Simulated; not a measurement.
# Bands by layer and vacuum level of monolayer Tl2Cl3, part 2 of 4

Aim: the bands that angle-resolved photoemission would see on monolayer Tl2Cl3, and the vacuum level.

DFT, r2SCAN, plane-wave PAW, default files, scalar-relativistic (the session's first sound run).

So far. Step 2 (The crystal that the slab is cut from): At the Fermi level the DOS is 3.14 states/eV a cell, and on the broadened curves Cl 3p holds 62 % of the total there.

**3. Relaxing the atoms**

System of this step: Tl2Cl3. The cell holds 5 atoms: 3 Cl and 2 Tl. Cell: a = 4.584 Å, b = 4.584 Å, c = 21.162 Å, α = 90.0°, β = 90.0°, γ = 120.0°. It derives from Tl2Cl3. How the cell was made: sheets cut from a layered crystal; 1 sheet. Regions: L1, 1 atom (1 Cl); L2, 1 atom (1 Tl); L3, 1 atom (1 Cl); rest, 2 atoms (1 Tl and 1 Cl). Vacuum lies along c.

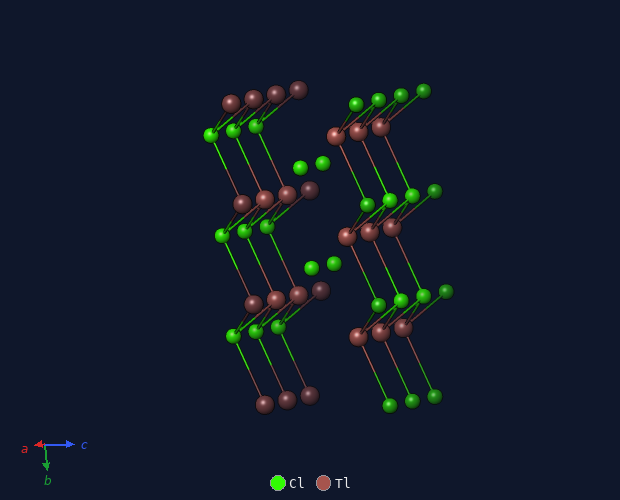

The cell of this step (chlorine green, thallium brown). 2×2×1 cells are drawn. Some periodic images of atoms are drawn too.

Levels and vacuum steps follow bond lengths, so the atoms are relaxed first. A dispersion term is on.

File input.yaml:

```yaml
crystal:
  lattice:
    - [4.584349382, 0.0, 0.0]
    - [-2.292174691, 3.970163025, 0.0]
    - [0.0, 0.0, 21.1618309799]
  atoms:
    - { symbol: Cl, position: [0.333333333, 0.666666667, 0.645588323], spin: 0.3 }
    - { symbol: Tl, position: [0.0, 0.0, 0.587089728] }
    - { symbol: Cl, position: [0.666666667, 0.333333333, 0.5], spin: 0.3 }
    - { symbol: Tl, position: [0.333333333, 0.666666667, 0.412910272] }
    - { symbol: Cl, position: [0.0, 0.0, 0.354411677], spin: 0.3 }
magnetization:
  spin_polarized: true
kpoints:
  mp_grid: { grid: [12, 12, 1] }
scf:
  occupations: { method: fermi_dirac, width: 0.05 }
  n_extra_bands: 8
hamiltonian:
  xc: r2scan
  pseudopotentials: { kind: paw }
  dispersion: d3bj
output:
  forces: true
  write_potential: true
  volumetric_format: []
relax:
  f_tol: 0.03
  max_steps: 45
```

On the command line:

```
> dft run input.yaml --threads 4 --pin off --max-ram 12288MiB --backend cpu --events-out ev --progress --plain --runs-dir out
```

Numbers of over 12 decimals in the logs are rounded to 6 here.

The program printed:

```text
Warning: the engine holds no damping parameters fitted to this dispersion correction and functional, so the run takes those fitted to r2scan beside the three-body term, which d3bj leaves out (hamiltonian.dispersion, under Limitations)
[...]
Crystal: 5 atoms, lattice volume = 385.158 Å³
Basis set: ecut = 500 eV, 9803 PW (Γ), exchange–correlation on 144×144×640 points (64 copies of the dense FFT grid, shifted against one another)
Bands: 32, of which v1, the nominal top of the filled ones, is band 24 counted from 1 (23 counted from 0)
Symmetry: 12 space group operations
[...]
k-points: 19 of 144
[...]
Starting moments: Σ|m| = 0.9 μB on 3 of 5 sites
[...]
SCF iter   1: F=—  HF=-26173.193169 eV  |F-HF|=—  |Δ(HF+E_count)|=         —  Δρ=1.11e-2 (↑5.56e-3 ↓1.11e-2)  dr2=2.39e0  dr2_τ=1.61e-2  dr2_m=3.81e-2  M=0.294 μB ∫|m|=0.347 μB  β_m=0.30  ethr=3.10e-3  ⟨swp⟩=7.9  Hψ=5928  notcnv=0  defer=3
[...]
spin=Collinear: LDOS preconditioning applied to the charge; magnetization (m = ρ↑ − ρ↓) channel mixes plain (no charge-response kernel on spin).
SCF iter   2: F=—  HF=-26172.993921 eV  |F-HF|=—  |Δ(HF+E_count)|=   1.99e-1  Δρ=8.54e-3 (↑4.50e-3 ↓8.54e-3)  dr2=1.60e0  dr2_τ=1.56e-3  dr2_m=2.06e-2  M=0.266 μB ∫|m|=0.312 μB  β_m=0.30  ethr=3.10e-3  ⟨swp⟩=2.0  Hψ=1728  notcnv=0  defer=96  κ⁻¹=1.0e0(r=1)
[...]
SCF iter   9: F=—  HF=-26172.570879 eV  |F-HF|=—  |Δ(HF+E_count)|=   6.07e-4  Δρ=4.72e-4 (↑4.72e-4 ↓4.67e-4)  dr2=1.80e-6  dr2_τ=8.72e-6  dr2_m=7.77e-4  M=0.141 μB ∫|m|=0.167 μB  β_m=0.77  ethr=4.79e-8  ⟨swp⟩=10.4  Hψ=9989  notcnv=0
[...]
spin-set hold released at iteration 9 (site moments contracting): the magnetisation degrees of freedom join the quasi-Newton model from the next iteration; the mixer history was flushed
SCF iter  10: F=—  HF=-26172.571936 eV  |F-HF|=—  |Δ(HF+E_count)|=   1.06e-3  Δρ=3.10e-4 (↑3.10e-4 ↓3.06e-4)  dr2=2.57e-6  dr2_τ=1.60e-5  dr2_m=3.34e-4  M=0.105 μB ∫|m|=0.124 μB  β_m=1.20  ethr=3.82e-9  ⟨swp⟩=10.7  Hψ=10894  notcnv=0  κ⁻¹=1.0e0(r=1)
[...]
SCF iter  17: F=-26172.572863 eV  HF=-26172.572863 eV  |F-HF|=5.29e-7  |Δ(HF+E_count)|=   3.02e-7  Δρ=1.70e-6 (↑1.35e-6 ↓1.70e-6)  dr2=2.24e-9  dr2_τ=6.22e-10  dr2_m=7.46e-9  M=0.002 μB ∫|m|=0.003 μB  ethr=1.88e-11  ⟨swp⟩=8.9  Hψ=7849  notcnv=0
WARN: the starting moments were not kept: the SCF closed with an absolute magnetisation of 2.5e-3 μB, where they sum to 0.9 μB in size (3 sites). That is at most 0.1 of that sum. Measured as dr2_m measures the in/out step, that magnetisation stands 5.3e-7 eV from none, at or under the dr2_threshold of 2.3e-5 eV: it is no larger than a step whose dr2_m would equal this threshold. The system may hold no moment; this SC [...]
SCF 1 converged in 17 iterations: F = -26172.572863 eV  dr2 = 2.24e-9
[...]
relax step   1: F+E_penalty+E_count = -26172.57286291 eV  Δ(F+E_penalty+E_count) = +0.000e0 eV  max|allowed force component| = 1.376e-1 eV/Å  Δτ_max = 0.0000 Å  (17 SCF iters, dr2 threshold 2.25e-5 eV, accepted)
[...]
Starting moments: Σ|m| = 0.9 μB on 3 of 5 sites; this step starts from the density that it was given
[...]
iter 1 solved again at ethr=1.69e-4 eV; its pass at ethr=3.10e-3 eV (dr2=7.96e-2 eV) is discarded
[...]
SCF iter  12: F=-26172.610647 eV  HF=-26172.610647 eV  |F-HF|=6.58e-10  |Δ(HF+E_count)|=   2.79e-8  Δρ=2.46e-7 (↑2.46e-7 ↓2.26e-7)  dr2=1.54e-9  dr2_τ=9.96e-12  dr2_m=2.18e-11  M=0.000 μB ∫|m|=0.000 μB  ethr=1.96e-11  ⟨swp⟩=7.0  Hψ=6531  notcnv=0
the starting moments were not kept: the SCF closed with an absolute magnetisation of 8.6e-6 μB, where they sum to 0.9 μB in size (3 sites). That is at most 0.1 of that sum. Measured as dr2_m measures the in/out step, that magnetisation stands 4.2e-12 eV from none, at or under the dr2_threshold of 1.2e-6 eV: it is no larger than a step whose dr2_m would equal this threshold.
SCF 2 converged in 12 iterations: F = -26172.610647 eV  dr2 = 1.54e-9
relax step   2: F+E_penalty+E_count = -26172.61064681 eV  Δ(F+E_penalty+E_count) = -3.778e-2 eV  max|allowed force component| = 5.410e-2 eV/Å  Δτ_max = 0.1518 Å  (12 SCF iters, dr2 threshold 1.18e-6 eV, accepted)
SCF iter   1: F=—  HF=-26172.410107 eV  |F-HF|=—  |Δ(HF+E_count)|=         —  Δρ=1.11e-3 (↑9.80e-4 ↓1.11e-3)  dr2=2.27e-2  dr2_τ=7.87e-2  dr2_m=4.83e-4  M=-0.003 μB ∫|m|=0.022 μB  β_m=0.30  ethr=4.13e-4  ⟨swp⟩=4.8  Hψ=3674  notcnv=0  defer=100
[...]
SCF iter  12: F=-26172.614807 eV  HF=-26172.614807 eV  |F-HF|=1.67e-9  |Δ(HF+E_count)|=   5.28e-9  Δρ=1.63e-7 (↑1.42e-7 ↓1.63e-7)  dr2=9.32e-11  dr2_τ=4.99e-12  dr2_m=4.09e-11  M=-0.000 μB ∫|m|=0.000 μB  ethr=3.15e-12  ⟨swp⟩=6.9  Hψ=6087  notcnv=0
[...]
SCF 3 converged in 12 iterations: F = -26172.614807 eV  dr2 = 9.32e-11
relax step   3: F+E_penalty+E_count = -26172.61480741 eV  Δ(F+E_penalty+E_count) = -4.161e-3 eV  max|allowed force component| = 9.415e-3 eV/Å  Δτ_max = 0.0783 Å  (12 SCF iters, accepted)
NSCF: frozen V_eff on 19 k-points
the band table was solved once a step of the walk had ended and its energy, with any forces and stress, was formed, with the checks that follow a solve (7735 applications of the Hamiltonian). They found nothing against the state; the energy, forces and stress were not computed again (output.eigenvalues in the input reference)
[...]
SCF iter   2: F=-26172.614807 eV  HF=-26172.614807 eV  |F-HF|=7.49e-10  |Δ(HF+E_count)|=  8.99e-10  Δρ=1.17e-7 (↑1.03e-7 ↓1.17e-7)  dr2=4.25e-11  dr2_τ=2.65e-12  dr2_m=2.36e-11  M=-0.000 μB ∫|m|=0.000 μB  ethr=1.00e-12  ⟨swp⟩=5.1  Hψ=4964  notcnv=0
[...]
SCF 4 converged in 2 iterations: F = -26172.614807 eV  dr2 = 4.25e-11
[...]
WARN: The output density's exchange-correlation potential varies sharply where the density is thin. Do not read a vacuum level from v_tot or v_xc, or from such a field of the output density. On a cell that repeats whose density bears no net charge and no dipole along the vacuum's axis use v_es (v_loc + v_h of the components); under efield.dipole_correction with no amplitude use v_es + v_field, which holds any externa [...]
SCF converged after 2 iterations
Stability not checked: this state was not tested for a lower state beside it, because the mixer in use, unlike msr1, does not test its closes by its own steps (another_mixer; see scf.mixing.algorithm and scf.lower_state_search)
Magnetization: -0.0000 μB (23.5000 up, 23.5000 down)
Absolute magnetization: 0.0000 μB (∫|ρ↑−ρ↓|, with the PAW one-centre terms)
[...]
Per-site moments (μB) at R_I (Å): [(-1.27575803603457e-6, 1.192396), (-2.29115315538386e-7, 1.192396), (-5.663794472691306e-7, 1.295089), (-2.291153156718469e-7, 1.192396), (-1.2757580363251086e-6, 1.192396)]
Free energy (F): -26172.614807 eV
[...]
Internal energy: -26172.591681 eV  (E = F + TS)
E sigma→0 (E₀):  -26172.603244 eV
Entropy (-TS):   -0.023127 eV (-4.625 meV/atom)
Fermi energy:    -2.723490 eV
[...]
--- Forces (eV/Å), atoms counted from 1 ---
  atom   1  Cl     0.00000000    -0.00000000     0.00941471
  atom   2  Tl     0.00000000     0.00000000    -0.00382353
  atom   3  Cl     0.00000000    -0.00000000     0.00000000
  atom   4  Tl     0.00000000    -0.00000000     0.00382353
  atom   5  Cl     0.00000000     0.00000000    -0.00941471
  max |Σ_I F_I| component: 4.63e-18 eV/Å
--- Band table (eV; the first three rows and the last of 38) ---
  k-point 0 ↑: bands = [... 20 lower, -4.7321, -4.4257, -3.8145, -3.3188, 0.5134, 2.5641, 2.5641, 2.7730, ... 4 higher]
  k-point 1 ↑: bands = [... 20 lower, -4.7260, -4.4305, -3.7084, -3.2611, 0.6458, 2.1763, 2.6511, 3.2687, ... 4 higher]
  k-point 2 ↑: bands = [... 20 lower, -4.6977, -4.4398, -3.4457, -3.1837, 0.9732, 1.9783, 2.8895, 3.0752, ... 4 higher]
  k-point 18 ↓: bands = [... 20 lower, -4.5732, -4.5626, -2.7453, -2.7453, 2.7842, 2.8512, 2.8512, 3.3849, ... 4 higher]
--- Relaxed structure (3 steps of the walk, 3 accepted, 0 SCFs on fresh bases) ---
  F+E_penalty+E_count = -26172.61480741 eV   max|allowed force component| = 9.415e-3 eV/Å
  atoms:
    - { symbol: Cl, position: [0.333333, 0.666667, 0.634714] }
    - { symbol: Tl, position: [-4.6872671972653366e-17, -1.7023419709540433e-17, 0.579800] }
    - { symbol: Cl, position: [0.666667, 0.333333, 0.500000] }
    - { symbol: Tl, position: [0.333333, 0.666667, 0.420200] }
    - { symbol: Cl, position: [-3.6123708253869593e-17, -1.7023419709540433e-17, 0.365286] }
```

Elapsed: 98 s, on 4 threads of Arm Neoverse V2, shared host; peak memory 2 GiB.

The steps of the relaxation:

| step | energy less that of the first step (eV) | largest force component (eV/Å) |
| --- | --- | --- |
| 1 | 0.0000 | 0.1376 |
| 2 | -0.0378 | 0.0541 |
| 3 | -0.0419 | 0.0094 |

The run keeps the 12 symmetry operations that it works with, so distortions that break them were not tested.

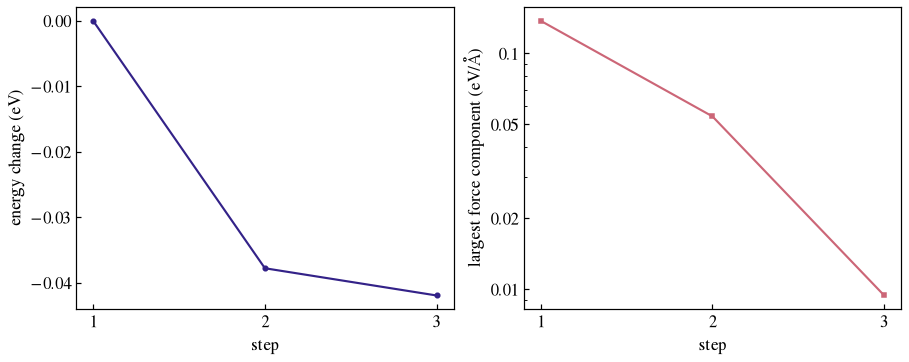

Energy and largest force along the relaxation.

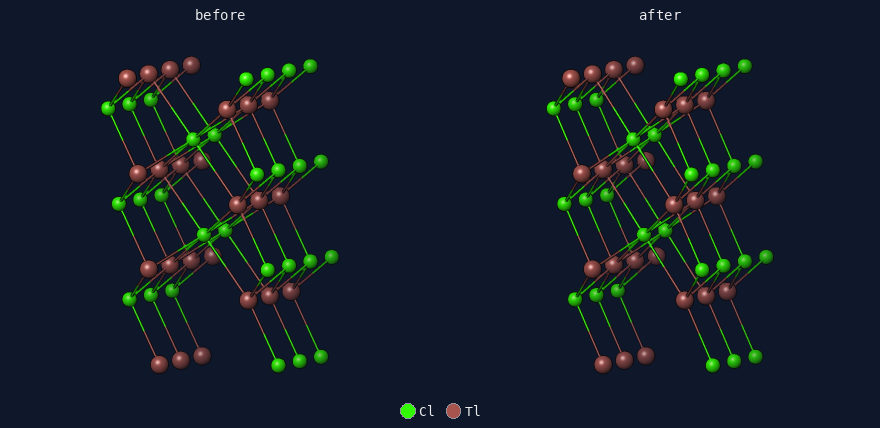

The structure before and after the relaxation, drawn at the same scale.

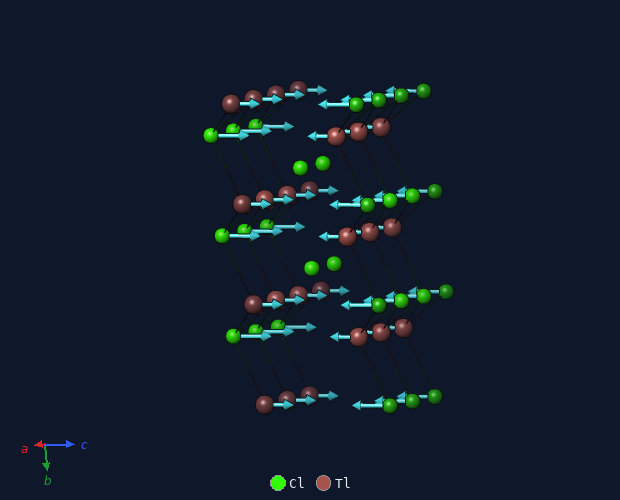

Displacements in the relaxation, exaggerated; the longest in the cell stands for 0.23 Å. 2×2×1 cells are drawn. Some periodic images of atoms are drawn too.

The atoms that moved most (Å):

| atom | dx | dy | dz | length |
| --- | --- | --- | --- | --- |
| Cl1 | 0.000 | 0.000 | -0.230 | 0.230 |
| Cl5 | 0.000 | 0.000 | 0.230 | 0.230 |
| Tl2 | 0.000 | 0.000 | -0.154 | 0.154 |
| Tl4 | 0.000 | 0.000 | 0.154 | 0.154 |

The relaxed structure:

```cif
data_structure
_symmetry_space_group_name_H-M 'P 1'
_symmetry_Int_Tables_number 1
_cell_length_a 4.5843
_cell_length_b 4.5843
_cell_length_c 21.1618
_cell_angle_alpha 90.000
_cell_angle_beta 90.000
_cell_angle_gamma 120.000
_cell_volume 385.16
loop_
_atom_site_label
_atom_site_type_symbol
_atom_site_fract_x
_atom_site_fract_y
_atom_site_fract_z
_atom_site_occupancy
Cl1 Cl 0.33333 0.66667 0.63471 1
Tl2 Tl 0.00000 0.00000 0.57980 1
Cl3 Cl 0.66667 0.33333 0.50000 1
Tl4 Tl 0.33333 0.66667 0.42020 1
Cl5 Cl 0.00000 0.00000 0.36529 1
```

Numbers from this step:

| Quantity | Value |
| --- | --- |
| free energy | -26172.6148 eV |
| energy at zero smearing | -26172.6032 eV |
| smearing term TS | 0.02313 eV |
| Fermi energy | -2.723 eV |
| work function, upper face | 6.782 eV |
| work function, lower face | 6.782 eV |

The relaxation ends 8.4 meV an atom lower, with a largest force component of 0.0094 eV/Å. The starting moments have collapsed: the run ends non-magnetic.

**4. Layer-resolved bands, DOS and potential**

The main run: bands along the zone's path, the projected DOS and the planar potential.

File input.yaml:

```yaml
crystal:
  lattice:
    - [4.5843493822, 0.0, 0.0]
    - [-2.2921746911, 3.9701630248, 0.0]
    - [0.0, 0.0, 21.1618309799]
  atoms:
    - { symbol: Cl, position: [0.3333333333, 0.6666666667, 0.6347144892], spin: 0.3 }
    - { symbol: Tl, position: [0.0, 0.0, 0.5797995629] }
    - { symbol: Cl, position: [0.6666666667, 0.3333333333, 0.5], spin: 0.3 }
    - { symbol: Tl, position: [0.3333333333, 0.6666666667, 0.4202004371] }
    - { symbol: Cl, position: [0.0, 0.0, 0.3652855108], spin: 0.3 }
magnetization:
  spin_polarized: true
kpoints:
  mp_grid: { grid: [12, 12, 1] }
scf:
  occupations: { method: fermi_dirac, width: 0.05 }
  n_extra_bands: 10
hamiltonian:
  xc: r2scan
  pseudopotentials: { kind: paw }
output:
  forces: true
  write_potential: true
  volumetric_format: []
  efg: { contact_densities: true }
  dos:
    projected: true
    de: 0.05
    e_range: [-30, 12]
    method: { smearing: { sigma: 0.15, scheme: gaussian } }
  eigenstates:
    kpoints:
      - [0.33333333, 0.33333333, 0.0]
      - [0.31666667, 0.31666667, 0.0]
      - [0.3, 0.3, 0.0]
      - [0.28333333, 0.28333333, 0.0]
      - [0.26666667, 0.26666667, 0.0]
      - [0.25, 0.25, 0.0]
      # [... 40 more points ...]
      - [0.36666667, 0.26666667, 0.0]
      - [0.35, 0.3, 0.0]
    e_range: [-8.0, 4.0]
    unfold:
      supercell_matrix: [[1, 0, 0], [0, 1, 0], [0, 0, 1]]
      layers:
        axis: 3
        edges: [0.176266, 0.453249, 0.453349, 0.546651, 0.546751, 0.823734]
```

The program printed:

```text
[...]
Crystal: 5 atoms, lattice volume = 385.158 Å³
Basis set: ecut = 500 eV, 9803 PW (Γ), exchange–correlation on 144×144×640 points (64 copies of the dense FFT grid, shifted against one another)
Bands: 34, of which v1, the nominal top of the filled ones, is band 24 counted from 1 (23 counted from 0)
Symmetry: 12 space group operations
[...]
k-points: 19 of 144
[...]
Starting moments: Σ|m| = 0.9 μB on 3 of 5 sites
[...]
SCF iter   1: F=—  HF=-26172.838864 eV  |F-HF|=—  |Δ(HF+E_count)|=         —  Δρ=1.11e-2 (↑5.46e-3 ↓1.11e-2)  dr2=2.24e0  dr2_τ=1.63e-2  dr2_m=4.18e-2  M=0.236 μB ∫|m|=0.290 μB  β_m=0.30  ethr=3.10e-3  ⟨swp⟩=8.0  Hψ=6511  notcnv=0  defer=3
[...]
SCF iter  17: F=-26172.259864 eV  HF=-26172.259864 eV  |F-HF|=2.40e-10  |Δ(HF+E_count)|=   4.57e-9  Δρ=1.18e-7 (↑1.18e-7 ↓1.14e-7)  dr2=8.44e-11  dr2_τ=2.55e-12  dr2_m=1.92e-11  M=-0.000 μB ∫|m|=0.000 μB  ethr=1.00e-12  ⟨swp⟩=8.7  Hψ=7034  notcnv=0
SCF 1 converged in 17 iterations: F = -26172.259864 eV  dr2 = 8.44e-11
[...]
this state was not tested for a lower state beside it, because the mixer in use, unlike msr1, does not test its closes by its own steps (another_mixer; see scf.mixing.algorithm and scf.lower_state_search)
[...]
SCF converged after 17 iterations
Magnetization: -0.0000 μB (23.5000 up, 23.5000 down)
Absolute magnetization: 0.0000 μB (∫|ρ↑−ρ↓|, with the PAW one-centre terms)
[...]
Per-site moments (μB) at R_I (Å): [(-1.0362659414357667e-5, 1.192396), (-5.227581020592193e-6, 1.192396), (-9.71441284462655e-6, 1.295089), (-5.227581020577272e-6, 1.192396), (-1.0362659414504307e-5, 1.192396)]
Free energy (F): -26172.259864 eV
[...]
Internal energy: -26172.236737 eV  (E = F + TS)
E sigma→0 (E₀):  -26172.248301 eV
Entropy (-TS):   -0.023127 eV (-4.625 meV/atom)
Fermi energy:    -2.723496 eV
[...]
--- Forces (eV/Å), atoms counted from 1 ---
  atom   1  Cl    -0.00000000     0.00000000     0.02925868
  atom   2  Tl     0.00000000    -0.00000000     0.01144278
  atom   3  Cl     0.00000000     0.00000000     0.00000000
  atom   4  Tl    -0.00000000     0.00000000    -0.01144278
  atom   5  Cl     0.00000000    -0.00000000    -0.02925868
  max |Σ_I F_I| component: 9.25e-18 eV/Å
[...]
atom   1  Cl V_zz =    -8.120883   η = 0.0000   by run symmetry: allowed
            electrostatic potential = -1767.532355 V   contact ρ = 24063.555718 e/Å³   contact ρ_s (e/Å³): all electrons -0.000172, valence -0.000160
  atom   2  Tl V_zz =   +11.222780   η = 0.0000   by run symmetry: allowed
[...]
atom   3  Cl V_zz =    -8.086801   η = 0.0000   by run symmetry: allowed
[...]
atom   4  Tl V_zz =   +11.222780   η = 0.0000   by run symmetry: allowed
[...]
atom   5  Cl V_zz =    -8.120883   η = 0.0000   by run symmetry: allowed
[...]
--- Band table (eV; the first three rows and the last of 38) ---
  k-point 0 ↑: bands = [... 20 lower, -4.7321, -4.4257, -3.8145, -3.3188, 0.5134, 2.5641, 2.5641, 2.7730, ... 6 higher]
  k-point 1 ↑: bands = [... 20 lower, -4.7260, -4.4305, -3.7084, -3.2611, 0.6458, 2.1763, 2.6511, 3.2687, ... 6 higher]
  k-point 2 ↑: bands = [... 20 lower, -4.6977, -4.4398, -3.4457, -3.1837, 0.9731, 1.9783, 2.8895, 3.0752, ... 6 higher]
  k-point 18 ↓: bands = [... 20 lower, -4.5732, -4.5626, -2.7454, -2.7454, 2.7841, 2.8512, 2.8512, 3.3849, ... 6 higher]
```

The job ended after 59 s (4 threads; peak memory 1.9 GiB).

Numbers from this step:

```
free energy                                    : -26172.2599 eV
energy at zero smearing                        : -26172.2483 eV
share of occupied states in no projected shell : 0.0017 of the occupied states in the window
DOS at the Fermi level                         : 2.857 states/eV/cell
```

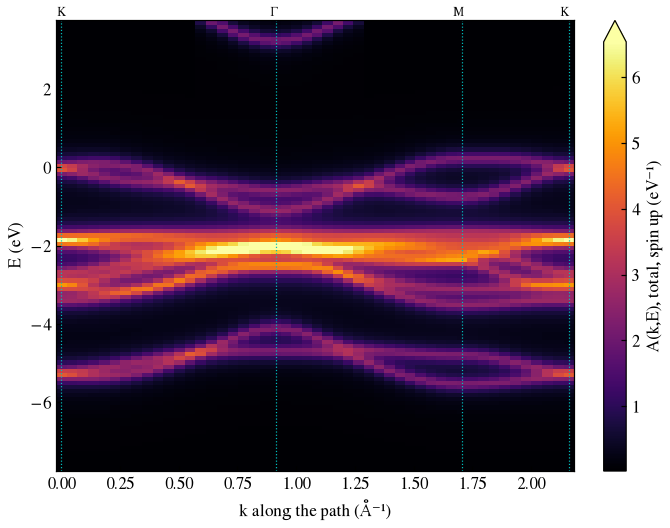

A(k,E), total, spin up over k along the path and E. Zero: Fermi level.

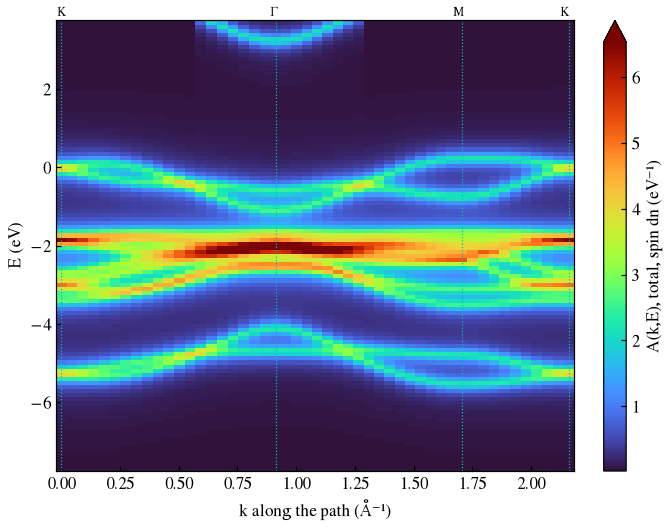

A(k,E), total, spin dn over k along the path and E. Zero: Fermi level.

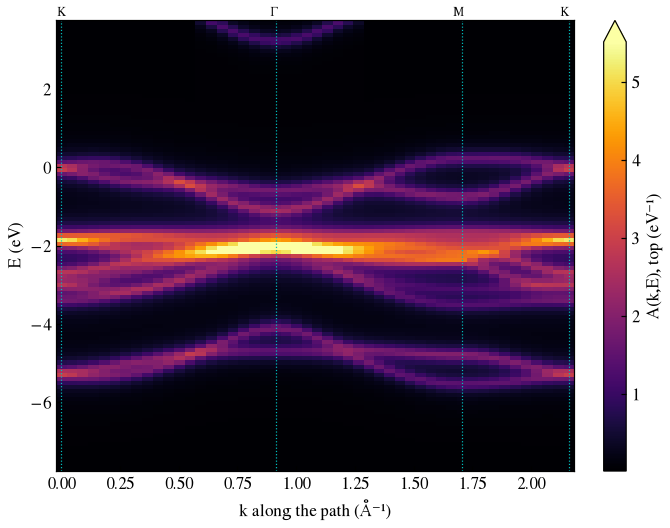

A(k,E), top over k along the path and E. Zero: Fermi level.

(Continued in part 3 of 4.)

[Logs are printed without paths, hosts, clocks, repeated set-up lines and the standing remarks that a program may print on its own settings, such as how far it seeks lower states.]

[Hosts, paths, dates, database ids (printed as entryN), source tags and the programs' standing remarks are cut or masked in the printed files.]

[Maps of the electrostatic potential energy from the program leave out the sawtooth potential of an applied field or a dipole correction, so their vacuum need not be flat; work functions include it.]
